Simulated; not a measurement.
## Geometry relaxation of CrAgO$_{2}$ (part 1 of 2)

The run: geometry relaxation of CrAgO$_{2}$ (R-3m, 4 atoms in the cell). Method and program: DFT PBE, scalar-relativistic, plane waves, PAW, spin-polarised.

The structure derives from an entry of the Crystallography Open Database. It belongs to a series of runs on one base structure; here: structure reported for this formula (R-3m, No. 166).

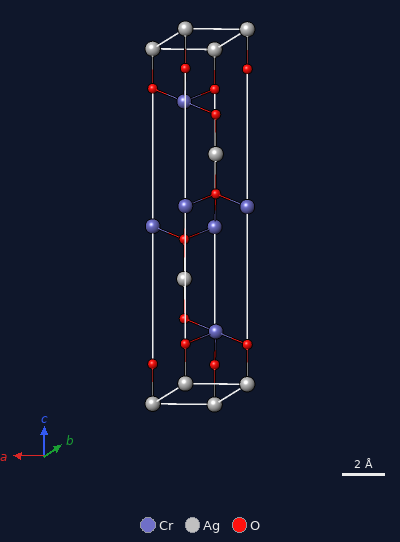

Figure 1. The structure as given in the input (ball-and-stick view of the cell 3 times as large as that of the calculation, set on its symmetry axes, seen at an oblique angle). An atom can appear more than once, as a periodic image. Near neighbours in the periodic cell (some may lie outside the picture): Cr has 6 O at 2.00 Å; Ag has 2 O at 2.07 Å; O has 1 Ag at 2.07 Å and 3 Cr at 2.00 Å.

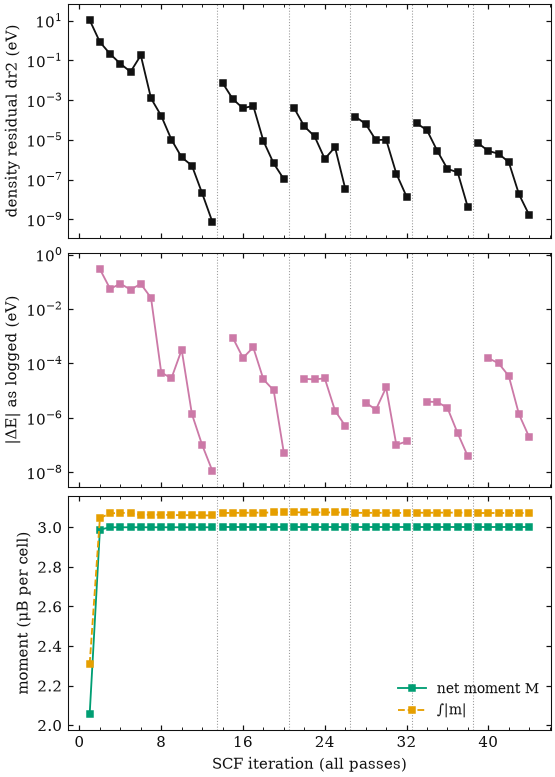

Figure 2. Convergence of the self-consistent field: density residual dr2, size of the energy change and magnetic moment against the SCF iteration. The dotted lines part the SCF passes of the relaxation: geometry steps, rejected trials and re-solves on a re-selected basis. The 6 passes take 6 to 13 iterations each, 44 in all. The net moment goes from 2.1 to 3.0 μB per cell.

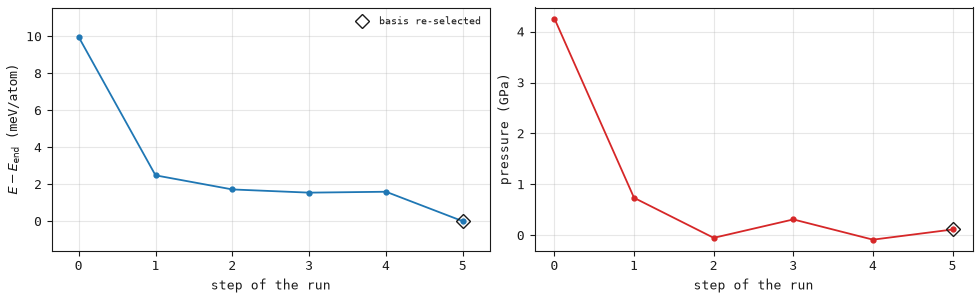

Figure 3. Progress of the relaxation, step by step (the first geometry is step 0 here and step 1 in the log).

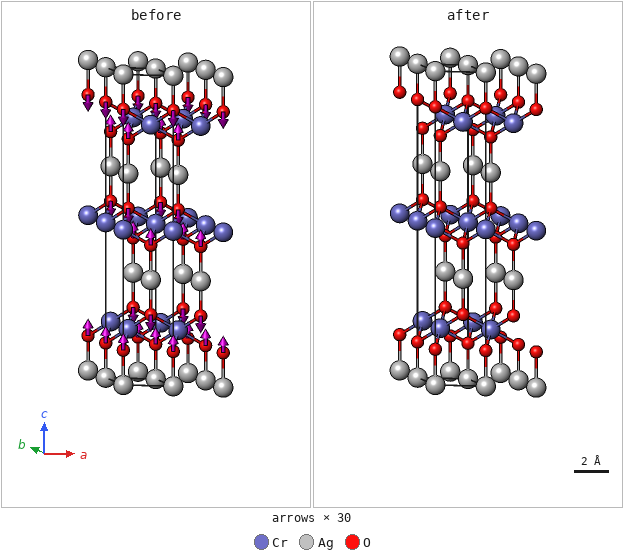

Figure 4. Before (left) and after (right) the relaxation, at one scale (ball-and-stick view of the cell 3 times as large as that of the calculation, set on its symmetry axes, repeated 2 × 2 × 1, seen slightly off an axis). The pink arrows give the displacements (without the part carried along by the change of the cell), magnified 30 times. The largest moves relative to the cell, 0.035 Å, are those of O3 and O4. Cr and Ag stay in place. The drawn cell changes as follows: a = b 2.985 → 3.015 Å (+1.0 %), c 18.510 → 18.711 Å (+1.1 %); the volume changes by +3.1 %. Among the contacts that change: Ag2–O3 2.071 → 2.128 Å. The space group stays R-3m (No. 166). The energy falls by 8.4 meV per atom in 4 geometry steps. Largest force component: 0.6 eV/Å at the start, 0.01 eV/Å at the end. The pressure goes from 4.26 to 0.11 GPa. A last SCF at the same geometry on a re-selected plane-wave basis shifts the energy by −1.6 meV per atom. (Atoms are counted from 1 in the order of the input.)

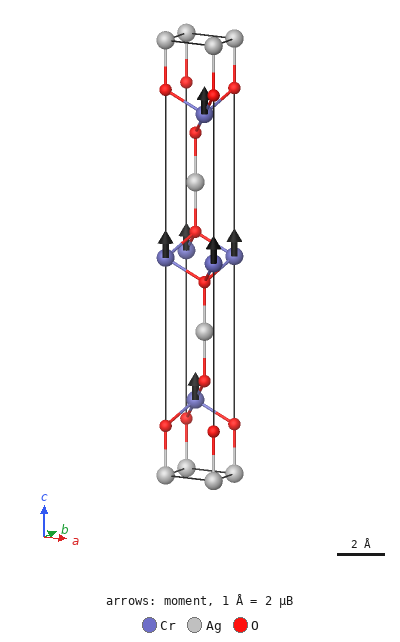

Figure 5. Magnetic moments of the sites as black arrows (ball-and-stick view of the cell 3 times as large as that of the calculation, set on its symmetry axes, seen slightly off an axis); small moments hardly show. The run is collinear, so the axis drawn is arbitrary. Site moments: Cr1 (2.40 μB). They are counted near the atoms and needn't add up to the moment of the cell. Atoms are counted from 1 in the order of the input.

The input that produced these results follows, with the program's output.

## Input file
```yaml
crystal:
  lattice:
    - [1.4925009028, 0.861695798, 6.17]
    - [-1.4925009028, 0.861695798, 6.17]
    - [0.0, -1.723391596, 6.17]
  atoms:
    - { symbol: Cr, position: [0.5, 0.5, 0.5], spin: 2.64 }
    - { symbol: Ag, position: [0.0, 0.0, 0.0] }
    - { symbol: O, position: [0.1119, 0.1119, 0.1119] }
    - { symbol: O, position: [0.8881, 0.8881, 0.8881] }
basis:
  ecutwfc: 420
kpoints:
  mp_grid: { grid: [6, 6, 6] }
hamiltonian:
  xc: pbe
scf:
  occupations: { method: gaussian, width: 0.1 }
  lower_state_search: "off"
output:
  forces: true
  stress: true
  eigenvalues: true
  populations: true
magnetization:
  spin_polarized: true
relax:
  adjacent_minimum: "off"
  f_tol: 0.04
  max_steps: 70
  cell: { stress_tol: 0.4 }
```

Command:
```bash
dft run input.yaml --threads 1 --pin off --max-ram 2560MiB --backend cpu --events-out ev --progress --plain --runs-dir out
```

## What the program printed
```
basis.fft_grid_basis auto: the FFT boxes are laid along the combinations [[1, 0, -1], [0, 1, -1], [0, 0, 1]] of the cell's own vectors, 2.985, 2.985 and 6.406 Å long. The dense box has 20×20×45 points. Along the cell's own vectors, as sized, it would have 45×45×45, 5.06 times as many. Of the 12 symmetry operations that the crystal satisfies within crystal.symmetry.tolerance (time reversal apart; of a slab, those that keep its plane) the dense box along the cell's own vectors carries 12, and the one as laid loses 8 of those. basis.fft_grid_basis: typed keeps the cell's own vectors: state it where this run's energies or levels are differenced outside the engine with another run's, or held beside a run that keeps those vectors.
Engine: dft, aarch64-unknown-linux-gnu
Pseudopotentials: kind: paw
Pseudopotential: Cr, paw, valence charge 14, recommended cutoff 420 eV (normal), Cr.paw
Pseudopotential: Ag, paw, valence charge 19, recommended cutoff 420 eV (normal), Ag.paw
Pseudopotential: O, paw, valence charge 6, recommended cutoff 420 eV (normal), O.paw
Functional definition: PBE
  parameter kappa = 0.804
  parameter beta = 0.06672455060314922
  exchange = pbe_x(kappa = kappa, mu = beta*pi^2/3)
  correlation = pbe_c(beta = beta)
Crystal: 4 atoms, lattice volume = 47.611 Å³
Basis set: ecut = 420 eV, 915 PW (Γ), FFT grids on a1−a3, a2−a3, a3, exchange–correlation on 40×40×90 points (8 copies of the dense FFT grid, shifted against one another)
Bands: 29, of which v1, the nominal top of the filled ones, is band 23 counted from 1 (22 counted from 0)
Symmetry: 12 space group operations
Space group: R-3m (ITA 166), of the structure as read, at distance tolerance 3.6e-5 Å
Magnetic group: BNS 166.97 (UNI 1327), of the structure as read, at distance tolerance 3.6e-5 Å
k-points: 32 of 216
Non-local potential: Cr, projectors of the file, l = 0: 3, l = 1: 2, l = 2: 3, l = 3: 1
Non-local potential: Ag, projectors of the file, l = 0: 3, l = 1: 2, l = 2: 2, l = 3: 1
Non-local potential: O, projectors of the file, l = 0: 2, l = 1: 2, l = 2: 1
PAW form: soft (Blöchl's): semilocal exchange-correlation on the pseudo side does not see the compensation charge
PAW one-centre angular grid: Cr, 590 points (default); XC on 64 Gauss nodes
PAW one-centre angular grid: Ag, 590 points (default); XC on 64 Gauss nodes
PAW one-centre angular grid: O, 110 points (default); XC on 64 Gauss nodes
Initial density: superposition of atomic densities (chi_scale 0.1, normalization cell, long waves kept (reshape's long-wave potential 0.55 eV rms))
Starting moments: Σ|m| = 2.64 μB on 1 of 4 sites
Initial wavefunctions: pseudopotential atomic-orbital guess
Functional: x = pbe(κ = 0.804, μ = 0.2195149727645171), c = pbe(β = 0.06672455060314922)
SCF iter   1: F=—  HF=-12103.553426 eV  |F-HF|=—  |Δ(HF+E_count)|=         —  Δρ=8.28e-2 (↑8.28e-2 ↓3.53e-2)  dr2=1.06e1  dr2_m=5.72e-1  M=2.057 μB ∫|m|=2.310 μB  β_m=0.30  ethr=3.10e-3  ⟨swp⟩=4.7  Hψ=6263  notcnv=0
preconditioner: auto → Kerker (q_TF=auto, 2.703 Å⁻¹)  [metal: Δε(μ)=0.009 eV  Ē_g=11.003 eV  σ=0.100 eV  W_gap=0.05  n_scr=16 (ndim 8)  ℏωp=29.0 eV  f_vac=0.000  D(μ)=4.92/eV (n_scr^D=56)]
spin=Collinear: Kerker preconditioning applied to the charge; magnetization (m = ρ↑ − ρ↓) channel mixes plain (no charge-response kernel on spin).
SCF iter   2: F=—  HF=-12103.261957 eV  |F-HF|=—  |Δ(HF+E_count)|=   2.91e-1  Δρ=3.97e-2 (↑3.97e-2 ↓2.75e-2)  dr2=8.35e-1  dr2_m=2.42e-1  M=2.988 μB ∫|m|=3.047 μB  β_m=1.00  ethr=3.10e-3  ⟨swp⟩=2.5  Hψ=3829  notcnv=0  defer=64
preconditioner: auto → none  [insulator: Δε(μ)=0.229 eV  Ē_g=10.435 eV  σ=0.100 eV  W_gap=0.88  n_scr=16 (ndim 8)  ℏωp=29.0 eV  f_vac=0.000  D(μ)=0.23/eV (n_scr^D=0)  ε∞_Penn≈8.7]
SCF iter   3: F=—  HF=-12103.317006 eV  |F-HF|=—  |Δ(HF+E_count)|=   5.50e-2  Δρ=1.61e-2 (↑1.61e-2 ↓1.36e-2)  dr2=2.11e-1  dr2_m=5.37e-3  M=3.000 μB ∫|m|=3.070 μB  β_m=1.00  ethr=1.86e-3  ⟨swp⟩=2.4  Hψ=3327  notcnv=0  defer=75
SCF iter   4: F=—  HF=-12103.401836 eV  |F-HF|=—  |Δ(HF+E_count)|=   8.48e-2  Δρ=9.54e-3 (↑9.54e-3 ↓8.85e-3)  dr2=6.82e-2  dr2_m=3.45e-4  M=3.000 μB ∫|m|=3.073 μB  β_m=0.30  ethr=4.70e-4  ⟨swp⟩=2.1  Hψ=2744  notcnv=0  defer=76
Mixer restart at iter 4: flushing history
spin-set hold released at iteration 4 (site moments contracting): the magnetisation degrees of freedom join the quasi-Newton model from the next iteration; the mixer history was flushed
SCF iter   5: F=—  HF=-12103.453653 eV  |F-HF|=—  |Δ(HF+E_count)|=   5.18e-2  Δρ=7.27e-3 (↑7.27e-3 ↓6.22e-3)  dr2=2.67e-2  dr2_m=5.12e-4  M=3.000 μB ∫|m|=3.072 μB  β_m=0.54  ethr=1.52e-4  ⟨swp⟩=1.8  Hψ=1888  notcnv=0  defer=76
SCF iter   6: F=—  HF=-12103.537301 eV  |F-HF|=—  |Δ(HF+E_count)|=   8.36e-2  Δρ=1.01e-2 (↑1.01e-2 ↓5.95e-3)  dr2=1.80e-1  dr2_m=2.34e-3  M=3.000 μB ∫|m|=3.061 μB  β_m=0.41  ethr=5.94e-5  ⟨swp⟩=2.0  Hψ=3937  notcnv=0  defer=76
SCF iter   7: F=—  HF=-12103.511604 eV  |F-HF|=—  |Δ(HF+E_count)|=   2.57e-2  Δρ=1.13e-3 (↑9.84e-4 ↓1.13e-3)  dr2=1.24e-3  dr2_m=3.02e-5  M=3.000 μB ∫|m|=3.064 μB  β_m=0.40  ethr=5.94e-5  ⟨swp⟩=2.0  Hψ=3421  notcnv=0  defer=76
SCF iter   8: F=—  HF=-12103.511558 eV  |F-HF|=—  |Δ(HF+E_count)|=   4.62e-5  Δρ=4.80e-4 (↑4.80e-4 ↓2.92e-4)  dr2=1.62e-4  dr2_m=1.97e-5  M=3.000 μB ∫|m|=3.063 μB  β_m=0.43  ethr=2.75e-6  ⟨swp⟩=2.5  Hψ=3059  notcnv=0  defer=76
SCF iter   9: F=—  HF=-12103.511586 eV  |F-HF|=—  |Δ(HF+E_count)|=   2.88e-5  Δρ=1.64e-4 (↑1.64e-4 ↓1.29e-4)  dr2=1.03e-5  dr2_m=6.51e-6  M=3.000 μB ∫|m|=3.062 μB  β_m=0.55  ethr=3.59e-7  ⟨swp⟩=2.4  Hψ=2788  notcnv=0  defer=76
SCF iter  10: F=—  HF=-12103.511905 eV  |F-HF|=—  |Δ(HF+E_count)|=   3.19e-4  Δρ=7.17e-5 (↑6.68e-5 ↓7.17e-5)  dr2=1.33e-6  dr2_m=1.62e-6  M=3.000 μB ∫|m|=3.061 μB  β_m=0.62  ethr=2.29e-8  ⟨swp⟩=2.0  Hψ=3079  notcnv=0  defer=76
SCF iter  11: F=—  HF=-12103.511906 eV  |F-HF|=—  |Δ(HF+E_count)|=   1.39e-6  Δρ=4.17e-5 (↑4.17e-5 ↓1.81e-5)  dr2=5.13e-7  dr2_m=3.20e-7  M=3.000 μB ∫|m|=3.061 μB  β_m=0.65  ethr=2.96e-9  ⟨swp⟩=2.0  Hψ=3170  notcnv=0  defer=76
iter 12 did not close the SCF: its close was put off for a magnetic moment that had not settled (scf_convergence_deferred on its scf_iter line)
SCF iter  12: F=-12103.511906 eV  HF=-12103.511906 eV  |F-HF|=2.87e-9  |Δ(HF+E_count)|=   1.02e-7  Δρ=1.04e-5 (↑1.04e-5 ↓7.28e-6)  dr2=2.09e-8  dr2_m=2.98e-8  M=3.000 μB ∫|m|=3.060 μB  β_m=0.80  ethr=2.22e-10  ⟨swp⟩=7.2  Hψ=7627  notcnv=0
SCF iter  13: F=-12103.511906 eV  HF=-12103.511906 eV  |F-HF|=2.27e-10  |Δ(HF+E_count)|=   1.14e-8  Δρ=1.24e-6 (↑1.24e-6 ↓8.44e-7)  dr2=7.65e-10  dr2_m=2.66e-10  M=3.000 μB ∫|m|=3.060 μB  ethr=4.64e-11  ⟨swp⟩=1.3  Hψ=4896  notcnv=0
SCF 1 converged in 13 iterations: F = -12103.511906 eV  dr2 = 7.65e-10
  greatest PAW one-centre occupation: 1.000 electrons in one spin orbital (limit 2), on the Ag atom at site 1 (counted from 0), in its partial waves of l = 0
relax step   1: F+E_penalty+E_count = -12103.51190647 eV  Δ(F+E_penalty+E_count) = +0.000e0 eV  max|allowed force component| = 5.994e-1 eV/Å  Δτ_max = 0.0000 Å  P = +4.256 GPa  Ω = 47.611 Å³  (13 SCF iters, dr2 threshold 1.00e-7 eV, accepted)
Crystal: 4 atoms, lattice volume = 48.881 Å³
Basis set: ecut = 420 eV, 939 PW (Γ), FFT grids on a1−a3, a2−a3, a3, exchange–correlation on 40×40×90 points (8 copies of the dense FFT grid, shifted against one another)
Initial density: handed on by an earlier stage of this run
Starting moments: Σ|m| = 2.64 μB on 1 of 4 sites; this step starts from the density that it was given
Initial wavefunctions: those handed on with the density
iter 1 solved again at ethr=1.64e-5 eV; its pass at ethr=3.10e-3 eV (dr2=7.39e-3 eV) is discarded
SCF iter   1: F=—  HF=-12103.542190 eV  |F-HF|=—  |Δ(HF+E_count)|=         —  Δρ=2.68e-3 (↑2.68e-3 ↓2.10e-3)  dr2=7.39e-3  dr2_m=4.56e-4  M=3.000 μB ∫|m|=3.072 μB  β_m=0.30  ethr=1.64e-5  ⟨swp⟩=1.0  Hψ=8407  notcnv=0
preconditioner: auto → none  [insulator: Δε(μ)=0.545 eV  Ē_g=10.455 eV  σ=0.100 eV  W_gap=1.00  n_scr=16 (ndim 8)  ℏωp=28.6 eV  f_vac=0.017  D(μ)=0.00/eV (n_scr^D=0)  ε∞_Penn≈8.5]
SCF iter   2: F=—  HF=-12103.541308 eV  |F-HF|=—  |Δ(HF+E_count)|=   8.81e-4  Δρ=1.65e-3 (↑1.65e-3 ↓1.16e-3)  dr2=1.14e-3  dr2_m=2.98e-4  M=3.000 μB ∫|m|=3.073 μB  β_m=0.31  ethr=1.64e-5  ⟨swp⟩=2.0  Hψ=2479  notcnv=0
SCF iter   3: F=—  HF=-12103.541468 eV  |F-HF|=—  |Δ(HF+E_count)|=   1.60e-4  Δρ=1.07e-3 (↑1.07e-3 ↓8.53e-4)  dr2=3.90e-4  dr2_m=1.41e-4  M=3.000 μB ∫|m|=3.073 μB  β_m=0.40  ethr=2.54e-6  ⟨swp⟩=1.9  Hψ=2152  notcnv=0
SCF iter   4: F=—  HF=-12103.541859 eV  |F-HF|=—  |Δ(HF+E_count)|=   3.91e-4  Δρ=7.95e-4 (↑7.95e-4 ↓4.22e-4)  dr2=5.22e-4  dr2_m=4.42e-5  M=3.000 μB ∫|m|=3.074 μB  β_m=0.33  ethr=8.66e-7  ⟨swp⟩=2.0  Hψ=2963  notcnv=0
SCF iter   5: F=—  HF=-12103.541833 eV  |F-HF|=—  |Δ(HF+E_count)|=   2.59e-5  Δρ=1.64e-4 (↑1.48e-4 ↓1.64e-4)  dr2=8.71e-6  dr2_m=6.69e-6  M=3.000 μB ∫|m|=3.074 μB  β_m=0.56  ethr=8.66e-7  ⟨swp⟩=2.3  Hψ=2762  notcnv=0
SCF iter   6: F=—  HF=-12103.541844 eV  |F-HF|=—  |Δ(HF+E_count)|=   1.03e-5  Δρ=4.03e-5 (↑4.03e-5 ↓2.95e-5)  dr2=6.61e-7  dr2_m=2.92e-7  M=3.000 μB ∫|m|=3.075 μB  β_m=0.57  ethr=1.94e-8  ⟨swp⟩=2.0  Hψ=3264  notcnv=0
SCF iter   7: F=-12103.541844 eV  HF=-12103.541844 eV  |F-HF|=1.21e-8  |Δ(HF+E_count)|=   5.08e-8  Δρ=1.81e-5 (↑1.81e-5 ↓1.77e-5)  dr2=1.06e-7  dr2_m=8.26e-8  M=3.000 μB ∫|m|=3.075 μB  ethr=8.89e-10  ⟨swp⟩=4.8  Hψ=6752  notcnv=0
SCF 2 converged in 7 iterations: F = -12103.541844 eV  dr2 = 1.06e-7
relax step   2: F+E_penalty+E_count = -12103.54184375 eV  Δ(F+E_penalty+E_count) = -2.994e-2 eV  max|allowed force component| = 1.476e-1 eV/Å  Δτ_max = 0.0287 Å  P = +0.736 GPa  Ω = 48.881 Å³  energy of the carried Pulay correction = -4.603e-3 eV  (7 SCF iters, dr2 threshold 4.00e-7 eV, accepted)
Crystal: 4 atoms, lattice volume = 49.101 Å³
iter 1 solved again at ethr=1.18e-6 eV; its pass at ethr=3.10e-3 eV (dr2=5.30e-4 eV) is discarded
SCF iter   1: F=—  HF=-12103.544869 eV  |F-HF|=—  |Δ(HF+E_count)|=         —  Δρ=7.36e-4 (↑7.36e-4 ↓5.36e-4)  dr2=4.00e-4  dr2_m=4.68e-5  M=3.000 μB ∫|m|=3.076 μB  β_m=0.30  ethr=1.18e-6  ⟨swp⟩=2.1  Hψ=8274  notcnv=0
preconditioner: auto → none  [insulator: Δε(μ)=0.463 eV  Ē_g=10.411 eV  σ=0.100 eV  W_gap=1.00  n_scr=16 (ndim 8)  ℏωp=28.5 eV  f_vac=0.017  D(μ)=0.00/eV (n_scr^D=0)  ε∞_Penn≈8.5]
SCF iter   2: F=—  HF=-12103.544841 eV  |F-HF|=—  |Δ(HF+E_count)|=   2.71e-5  Δρ=3.81e-4 (↑3.81e-4 ↓2.52e-4)  dr2=4.79e-5  dr2_m=2.09e-5  M=3.000 μB ∫|m|=3.075 μB  β_m=0.32  ethr=8.90e-7  ⟨swp⟩=2.0  Hψ=2548  notcnv=0
SCF iter   3: F=—  HF=-12103.544867 eV  |F-HF|=—  |Δ(HF+E_count)|=   2.60e-5  Δρ=2.65e-4 (↑2.65e-4 ↓1.66e-4)  dr2=1.52e-5  dr2_m=1.07e-5  M=3.000 μB ∫|m|=3.075 μB  β_m=0.49  ethr=1.06e-7  ⟨swp⟩=2.5  Hψ=2953  notcnv=0
SCF iter   4: F=—  HF=-12103.544896 eV  |F-HF|=—  |Δ(HF+E_count)|=   2.83e-5  Δρ=4.76e-5 (↑4.76e-5 ↓3.70e-5)  dr2=1.12e-6  dr2_m=4.34e-7  M=3.000 μB ∫|m|=3.075 μB  β_m=0.55  ethr=3.37e-8  ⟨swp⟩=2.0  Hψ=3190  notcnv=0
SCF iter   5: F=—  HF=-12103.544898 eV  |F-HF|=—  |Δ(HF+E_count)|=   1.86e-6  Δρ=5.81e-5 (↑5.81e-5 ↓3.25e-5)  dr2=4.32e-6  dr2_m=1.74e-7  M=3.000 μB ∫|m|=3.075 μB  β_m=0.55  ethr=8.89e-10  ⟨swp⟩=5.2  Hψ=7091  notcnv=0
SCF iter   6: F=-12103.544897 eV  HF=-12103.544897 eV  |F-HF|=2.62e-9  |Δ(HF+E_count)|=   5.08e-7  Δρ=7.79e-6 (↑7.79e-6 ↓6.74e-6)  dr2=3.56e-8  dr2_m=1.59e-8  M=3.000 μB ∫|m|=3.075 μB  ethr=8.89e-10  ⟨swp⟩=2.2  Hψ=6411  notcnv=0
SCF 3 converged in 6 iterations: F = -12103.544897 eV  dr2 = 3.56e-8
```

The PBE cell relaxation behind this (4 atoms in its input) took 27 s on one thread of Arm Neoverse V2, with a peak memory of 0.38 GiB. The host was shared with other jobs. The program was a development build.
